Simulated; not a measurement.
## SnO2: convergence and level of theory in optics

Settings are changed, step by step, from a base run on SnO2.

Calculated with an electronic-structure code; DFT, PBE, plane-wave PAW, default files, scalar-relativistic, independent-particle optical response without local fields.

### 1. Starting point

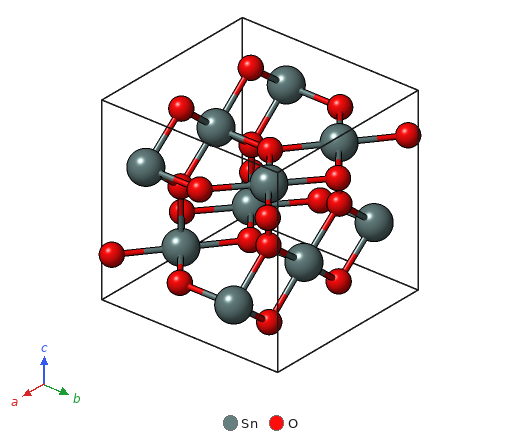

Start, viewed from a free direction; tin teal, oxygen red. This picture shows the conventional cell, with its axes. Some periodic images of atoms are drawn too.

### 2. Spectrum

The spectrum is a sum over vertical transitions between filled and empty bands at the fixed density, so many empty bands are needed.

input.yaml

```yaml
crystal:
  lattice:
    - [-3.248897, 3.41447, 3.414021]
    - [3.248897, -3.41447, 3.414021]
    - [3.248897, 3.41447, -3.414021]
  atoms:
    - { symbol: Sn, position: [0.5, 0.0, 0.0] }
    - { symbol: Sn, position: [0.5, 0.5, 0.5] }
    - { symbol: Sn, position: [0.003599, 0.753599, 0.25] }
    - { symbol: Sn, position: [0.996401, 0.246401, 0.75] }
    - { symbol: O, position: [0.806496, 0.803774, 0.497278] }
    - { symbol: O, position: [0.806496, 0.309218, 0.002722] }
    - { symbol: O, position: [0.302435, 0.24594, 0.056495] }
    - { symbol: O, position: [0.689445, 0.24594, 0.443505] }
    - { symbol: O, position: [0.310555, 0.75406, 0.556495] }
    - { symbol: O, position: [0.193504, 0.690782, 0.997278] }
    - { symbol: O, position: [0.697565, 0.75406, 0.943505] }
    - { symbol: O, position: [0.193504, 0.196226, 0.502722] }
kpoints:
  mp_grid: { grid: [5, 5, 5] }
scf:
  occupations: { method: fixed }
hamiltonian:
  xc: pbe
  pseudopotentials: { kind: paw }
output:
  optics:
    e_range: [0, 14]
    de: 0.05
    sigma: 0.1
    nscf_kmesh: { grid: [6, 6, 6] }
    bands: { spectra_wanted_up_to: 14 }
```

Launch:

```
> dft run input.yaml --threads 4 --pin off --max-ram 8192MiB --backend cpu --events-out ev --progress --plain --runs-dir out
```

Numbers of over 12 decimals in the logs are rounded to 6 here.

Log:

```text
[...]
Crystal: 12 atoms, lattice volume = 151.491 Å³
Basis set: ecut = 420 eV, 2975 PW (Γ)
Bands: 64, of which v1, the nominal top of the filled ones, is band 52 counted from 1 (51 counted from 0)
[...]
Space group: Imma (ITA 74), of the structure as read, at distance tolerance 5.3e-5 Å
k-points: 27 of 125
[...]
preconditioner: auto → Resta (q_TF=auto, 2.563 Å⁻¹)  ε∞=3.6  [insulator: Δε(μ)=0.628 eV  Ē_g=19.210 eV  n_scr=42 (ndim 8)  ℏωp=30.8 eV  f_vac=0.037  ε∞_Penn≈3.6]
[...]
SCF 1 converged in 10 iterations: F = -28635.932170 eV  dr2 = 2.96e-12
[...]
SCF converged after 10 iterations
Free energy (F): -28635.932170 eV
[...]
Fermi energy:    8.688327 eV
[...]
(head of the table of spectra)
# eps_inf(xx yy zz) = 5.145886 4.897924 4.898820
# eps_inf_bands = all
# eps_inf_summed_bands(xx yy zz) = 4.937218 4.690832 4.691755
# eps_inf_completed(xx yy zz) = 5.145886 4.897924 4.898820
# k_sum = mesh_cells
# eps2_relative_error = 0.0009
# eps_inf_relative_error = 0.0041
# f_sum_n_eff(xx yy zz) = 48.204502 48.088900 48.080744 of n_electrons = 104.000000
# f_sum_n_eff_momentum_only(xx yy zz) = 40.670597 39.692952 39.706535
# n_bands = 102
# n_bands_set_by = photon_energy
# valid_up_to_ev = 24.465904
# evaluated_top_ev = 47.550000
# all_electron_strengths = true
# band_completion = completed
# lanczos_steps = 7
# wanted_up_to_ev = 14.000000
# change_inside_cells = 0.0002 (estimated)
```

The job ended after 84 s (4 threads of Intel Xeon Platinum 8488C (Sapphire Rapids), shared host; peak memory 2.9 GiB; 5.2 min of CPU time).

Numbers from this step:

* electronic dielectric constant ε∞, mean over x, y and z (by symmetry where fewer were run): 4.981
* absorption onset, first axis (α over 10⁴ cm⁻¹, or the direct gap if that lies higher): 2.126 eV
* main peak of Im epsilon, first axis: 8.352 eV
* photocurrent from vertical transitions in a film 500 nm thick on a perfect mirror (two passes), AM1.5G, no front reflection, all carriers collected: 31.17 mA/cm²
* least direct gap on the mesh: 0.6269 eV
* bands summed: 102
* spectra valid up to: 24.47 eV
* program's estimate of the k-sum error in Im epsilon: 0.09 %
* electrons in the f-sum: 48.20

The Im ε by photon energy; read off at these points:

```
photon energy (eV)    E ∥ x    E ∥ y    E ∥ z
              0.50        0   1.9e-5   1.9e-5
              1.00   1.7e-4  0.00925  0.00914
              1.50  0.00861    0.861    0.867
              2.00    0.144     1.30     1.30
              2.50    0.526     1.34     1.34
              3.00     1.54     1.37     1.37
              3.50     1.88     1.40     1.40
              4.00     2.10     1.42     1.42
              4.50     2.28     1.46     1.47
              5.00     2.53     1.73     1.73
              5.50     3.03     3.21     3.20
              6.00     3.69     3.42     3.40
              6.50     3.66     5.25     5.26
              7.00     4.25     2.72     2.72
              7.50     5.01     2.75     2.76
              8.00     8.14     2.38     2.38
              8.35     9.06     2.52     2.52
              8.50     7.59     3.30     3.31
              9.00     5.42     4.48     4.48
              9.20     5.33     4.94     4.94
              9.30     5.27     4.93     4.95
              9.50     5.05     4.45     4.42
             10.00     3.97     3.01     3.01
             10.50     2.63     2.24     2.24
             11.00     2.02     2.66     2.66
             11.50     1.56     2.07     2.06
             12.00     2.31     2.07     2.08
             12.50     2.38     2.11     2.11
             13.00     3.56     3.20     3.13
             13.50     2.52     3.97     3.89
             14.00     2.88     4.07     4.05
```

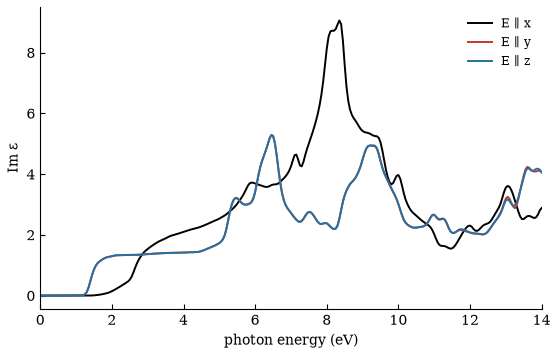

Im ε, plotted against photon energy.

### 3. Functional LDA

The cell stays as it is, so only the potential changes with the functional.

This step: DFT, LDA, plane-wave PAW, default files, scalar-relativistic, independent-particle optical response without local fields.

input.yaml, as its differences from that of step 2:

```diff
@@ -23,3 +23,3 @@
 hamiltonian:
-  xc: pbe
+  xc: lda
   pseudopotentials: { kind: paw }
```

Log:

```text
[...]
Crystal: 12 atoms, lattice volume = 151.491 Å³
Basis set: ecut = 420 eV, 2975 PW (Γ)
Bands: 64, of which v1, the nominal top of the filled ones, is band 52 counted from 1 (51 counted from 0)
[...]
k-points: 27 of 125
[...]
SCF 1 converged in 11 iterations: F = -27960.376610 eV  dr2 = 9.03e-13
[...]
SCF converged after 11 iterations
Free energy (F): -27960.376610 eV
[...]
Fermi energy:    8.318363 eV
[...]
(head of the table of spectra)
# eps_inf(xx yy zz) = 5.352406 5.136343 5.137298
# eps_inf_bands = all
# eps_inf_summed_bands(xx yy zz) = 5.142793 4.928429 4.929435
# eps_inf_completed(xx yy zz) = 5.352406 5.136343 5.137298
# k_sum = mesh_cells
# eps2_relative_error = 0.0009
# eps_inf_relative_error = 0.0041
# f_sum_n_eff(xx yy zz) = 48.377327 48.252076 48.244248 of n_electrons = 104.000000
# f_sum_n_eff_momentum_only(xx yy zz) = 41.009675 40.051241 40.064445
# n_bands = 102
# n_bands_set_by = photon_energy
# valid_up_to_ev = 24.220392
# evaluated_top_ev = 47.150000
# all_electron_strengths = true
# band_completion = completed
# lanczos_steps = 7
# wanted_up_to_ev = 14.000000
# change_inside_cells = 0.0002 (estimated)
```

It took 83 s on 4 threads; peak memory 2.9 GiB.

Read-outs, printed or worked out from the files:

```
electronic dielectric constant ε∞, mean over x, y and z (by symmetry where fewer were run)                                                          : 5.209
absorption onset, first axis (α over 10⁴ cm⁻¹, or the direct gap if that lies higher)                                                               : 2.008 eV
main peak of Im epsilon, first axis                                                                                                                 : 8.166 eV
photocurrent from vertical transitions in a film 500 nm thick on a perfect mirror (two passes), AM1.5G, no front reflection, all carriers collected : 35.45 mA/cm²
least direct gap on the mesh                                                                                                                        : 0.4783 eV
spectra valid up to                                                                                                                                 : 24.22 eV
electrons in the f-sum                                                                                                                              : 48.38
```

The Im ε, E ∥ x has structure finer than the step of the table below, so its rows give means over 1 eV, whole bins alone (the curve runs from 0 to 14 eV). Peaks (eV: height): base run 8.3: 9.06, 13.1: 3.61; functional LDA 8.2: 9.14, 12.8: 3.74.

The runs together, line E ∥ x. Table of Im ε, E ∥ x by photon energy; means over each step:

```
photon energy (eV)  base run  functional LDA
                 1    7.9e-4         0.00334
                 2     0.188           0.276
                 3      1.42            1.61
                 4      2.09            2.22
                 5      2.57            2.80
                 6      3.54            3.75
                 7      4.18            4.79
                 8      7.43            7.94
                 9      5.65            5.45
                10      3.61            3.31
                11      2.02            1.95
                12      2.10            2.36
                13      2.98            3.12
```

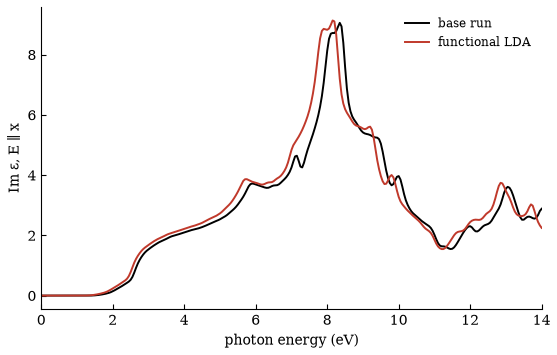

Im ε, E ∥ x against photon energy.

ε∞ goes from 4.98 to 5.21, the least direct gap goes from 0.627 to 0.478 eV, the onset goes from 2.13 to 2.01 eV and the main peak goes from 8.35 to 8.17 eV, at about the same cost.

### 4. Functional r2SCAN

r2SCAN is a meta-GGA; through the kinetic-energy density it tends to open gaps somewhat over a GGA.

This step: DFT, r2SCAN, plane-wave PAW, default files, scalar-relativistic, independent-particle optical response without local fields.

input.yaml, as its differences from that of step 3:

```diff
@@ -23,3 +23,3 @@
 hamiltonian:
-  xc: lda
+  xc: r2scan
   pseudopotentials: { kind: paw }
```

Log:

```text
[...]
Crystal: 12 atoms, lattice volume = 151.491 Å³
Basis set: ecut = 500 eV, 3907 PW (Γ), exchange–correlation on 180×180×180 points (64 copies of the dense FFT grid, shifted against one another)
Bands: 64, of which v1, the nominal top of the filled ones, is band 52 counted from 1 (51 counted from 0)
[...]
k-points: 27 of 125
[...]
SCF 1 converged in 12 iterations: F = -28704.674472 eV  dr2 = 1.89e-13
[...]
SCF converged after 12 iterations
Free energy (F): -28704.674472 eV
[...]
Fermi energy:    8.247859 eV
[...]
(head of the table of spectra)
# eps_inf(xx yy zz) = 4.515253 4.188597 4.189031
# eps_inf_bands = all
# eps_inf_summed_bands(xx yy zz) = 4.311308 3.986034 3.986523
# eps_inf_completed(xx yy zz) = 4.515253 4.188597 4.189031
# k_sum = mesh_cells
# eps2_relative_error = 0.0010
# eps_inf_relative_error = 0.0040
# f_sum_n_eff(xx yy zz) = 49.718689 49.557416 49.548598 of n_electrons = 104.000000
# f_sum_n_eff_momentum_only(xx yy zz) = 38.628373 37.663620 37.677453
# n_bands = 102
# n_bands_set_by = photon_energy
# valid_up_to_ev = 25.677528
# evaluated_top_ev = 49.450000
# all_electron_strengths = true
# band_completion = completed
# lanczos_steps = 8
# wanted_up_to_ev = 14.000000
# change_inside_cells = 0.0002 (estimated)
```

It took 2.6 min on 4 threads; peak memory 3.4 GiB; 8.6 min of CPU time.

This step gave:

| Property | Result |
| --- | --- |
| electronic dielectric constant ε∞, mean over x, y and z (by symmetry where fewer were run) | 4.298 |
| absorption onset, first axis (α over 10⁴ cm⁻¹, or the direct gap if that lies higher) | 2.761 eV |
| main peak of Im epsilon, first axis | 9.050 eV |
| photocurrent from vertical transitions in a film 500 nm thick on a perfect mirror (two passes), AM1.5G, no front reflection, all carriers collected | 13.40 mA/cm² |
| least direct gap on the mesh | 1.270 eV |
| spectra valid up to | 25.68 eV |
| program's estimate of the k-sum error in Im epsilon | 0.1 % |
| electrons in the f-sum | 49.72 |

The runs together, line E ∥ x. Im ε, E ∥ x against photon energy; read off at these points:

```
photon energy (eV)  base run  functional r2SCAN
               1.0    1.7e-4                  0
               2.0     0.144             6.5e-4
               3.0      1.54              0.305
               4.0      2.10               1.54
               5.0      2.53               1.93
               6.0      3.69               2.46
               7.0      4.25               3.25
               8.0      8.14               3.75
               8.4      8.94               5.28
               9.0      5.42               8.10
              10.0      3.97               4.93
              11.0      2.02               2.81
              12.0      2.31               1.47
              13.0      3.56               1.92
              14.0      2.88               3.26
```

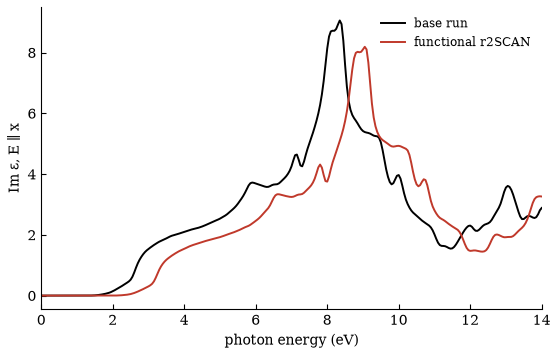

Im ε, E ∥ x against photon energy.

ε∞ goes from 4.98 to 4.30, the least direct gap goes from 0.627 to 1.27 eV, the onset goes from 2.13 to 2.76 eV and the main peak goes from 8.35 to 9.05 eV, at 1.8 times the base run's time.

### 5. Static response with local fields, r2SCAN

A static field by perturbation theory: the induced potential is included, and the Born charges come with it.

This step: DFT, r2SCAN, plane-wave PAW, default files, scalar-relativistic, static field response by perturbation theory with local fields.

input.yaml, as its differences from that of step 4:

```diff
@@ -25,8 +25,2 @@
   pseudopotentials: { kind: paw }
-output:
-  optics:
-    e_range: [0, 14]
-    de: 0.05
-    sigma: 0.1
-    nscf_kmesh: { grid: [6, 6, 6] }
-    bands: { spectra_wanted_up_to: 14 }
+dielectric: {}
```

Log:

```text
[...]
Crystal: 12 atoms, lattice volume = 151.491 Å³
Basis set: ecut = 500 eV, 3907 PW (Γ), exchange–correlation on 192×192×192 points (64 copies of the dense FFT grid, shifted against one another)
Bands: 64, of which v1, the nominal top of the filled ones, is band 52 counted from 1 (51 counted from 0)
[...]
k-points: 63 of 125 (irreducible under 1 space group operation, time reversal used)
[...]
SCF 1 converged in 10 iterations: F = -28704.674472 eV  dr2 = 2.54e-11
[...]
DFPT response loops at Γ: preconditioner auto → Resta (q_TF=auto, 2.563 Å⁻¹)  ε∞=6.9 (no band partly filled); β = 1.00, the filter's whole step (`scf.mixing.beta` (0.50) is not read by the response loops at its default; to damp them type it under 1.00, their step now; it binds the ground state too); Broyden in place of MSR1
[...]
Bands: 53, of which v1, the nominal top of the filled ones, is band 52 counted from 1 (51 counted from 0)
k-points: 45 of 216
[...]
SCF 1 converged in 5 iterations: F = -28704.325451 eV  dr2 = 1.97e-8
[...]
SCF converged after 10 iterations
Free energy (F): -28704.674472 eV
[...]
Fermi energy:    8.247859 eV
[...]
ε∞ (high-frequency dielectric tensor):
[...]
solved inside a basis spanned on kpoints, on 6×6×6 k-points, its susceptibility summed on 10×10×10: ε∞ is read to err by 2.3e-2, Z* by 2.7e-2 e (field_mesh: kpoints solves on kpoints); Z* is corrected for what the basis lacks
```

Elapsed: 5.3 min, on 4 threads; peak memory 4.7 GiB.

Numbers from this step:

```
electronic dielectric constant ε∞, mean over x, y and z (by symmetry where fewer were run) : 4.352
```

ε∞ with local fields:

```
4.59 0.00 0.00
0.00 4.24 0.00
0.00 0.00 4.24
```

Diagonal elements. Born, by row:

```
atom  Z*xx (e)  Z*yy (e)  Z*zz (e)
 Sn1     4.575     3.683     4.662
 Sn2     4.575     3.683     4.662
 Sn3     4.575      4.66     3.686
 Sn4     4.575      4.66     3.686
  O5    -2.287    -1.337    -2.837
  O6    -2.287    -1.337    -2.837
  O7    -2.288    -2.834    -1.337
  O8    -2.288    -2.834    -1.337
  O9    -2.288    -2.834    -1.337
 O10    -2.287    -1.337    -2.837
 O11    -2.288    -2.834    -1.337
 O12    -2.287    -1.337    -2.837
```

The principal values of the ε∞ with local fields are 4.24, 4.24 and 4.59.

### 6. The ladder

Missteps, static runs and runs along another axis are left out of this table.

Times are for 4 threads of Intel Xeon Platinum 8488C (Sapphire Rapids), shared host. The runs compared:

```
no.                run  least direct gap on the mesh (eV)  electronic dielectric constant ε∞, mean over x, y and z (by symmetry where fewer were run)  absorption onset, first axis (α over 10⁴ cm⁻¹, or the direct gap if that lies higher) (eV)  main peak of Im epsilon, first axis (eV)     time  memory (GiB)
  1           spectrum                             0.6269                                                                                       4.981                                                                                       2.126                                     8.352     84 s           2.9
  2     functional LDA                             0.4783                                                                                       5.209                                                                                       2.008                                     8.166     83 s           2.9
  3  functional r2SCAN                              1.270                                                                                       4.298                                                                                       2.761                                     9.050  2.6 min           3.4
```

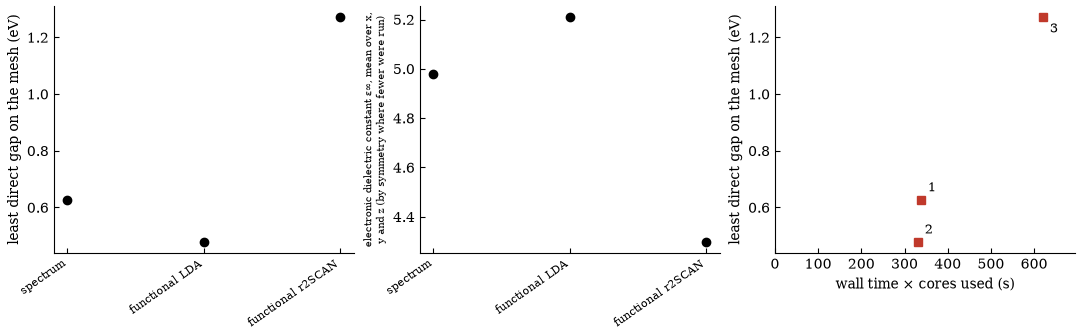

The series as plots; the last panel sets the first result against cost, with the runs numbered as in the table.

### 7. What came out

| Property | Result |
| --- | --- |
| electronic dielectric constant ε∞, mean over x, y and z (by symmetry where fewer were run) (independent particles) | 4.98 |
| absorption onset, first axis (α over 10⁴ cm⁻¹, or the direct gap if that lies higher) | 2.13 eV |
| main peak of Im epsilon, first axis | 8.35 eV |
| photocurrent from vertical transitions in a film 500 nm thick on a perfect mirror (two passes), AM1.5G, no front reflection, all carriers collected | 31.2 mA/cm² |
| electronic dielectric constant ε∞, mean over x, y and z (by symmetry where fewer were run) (static response with local fields, r2SCAN) | 4.35 |

In words: ε∞ moves most in “functional r2SCAN” (-14 %) and “functional LDA” (+5 %). The absorption coefficient passes 10⁴ cm⁻¹ only at 2.13 eV, 1.50 eV above the least direct gap: the lowest transitions are weak or forbidden for this polarisation, or few states take part. Across the runs of step 6 the least direct gap on the mesh runs from 0.478 eV (functional LDA) to 1.27 eV (functional r2SCAN), while the wall time spans a factor of 1.9. In the base spectrum excitons and phonon-assisted transitions are missing, and so are local fields; PBE gaps are as a rule too small, which pulls the onset down and ε∞ up. In the base run ε includes the program's bounded estimate of what the bands above those summed add. Spin-orbit coupling is left out although heavy atoms are present.

[Logs are printed without paths, hosts, clocks, repeated set-up lines and the standing remarks that a program may print on its own settings, such as how far it seeks lower states.]

[Hosts, paths, dates, database ids (printed as entryN), source tags and the programs' standing remarks are cut or masked in the printed files.]
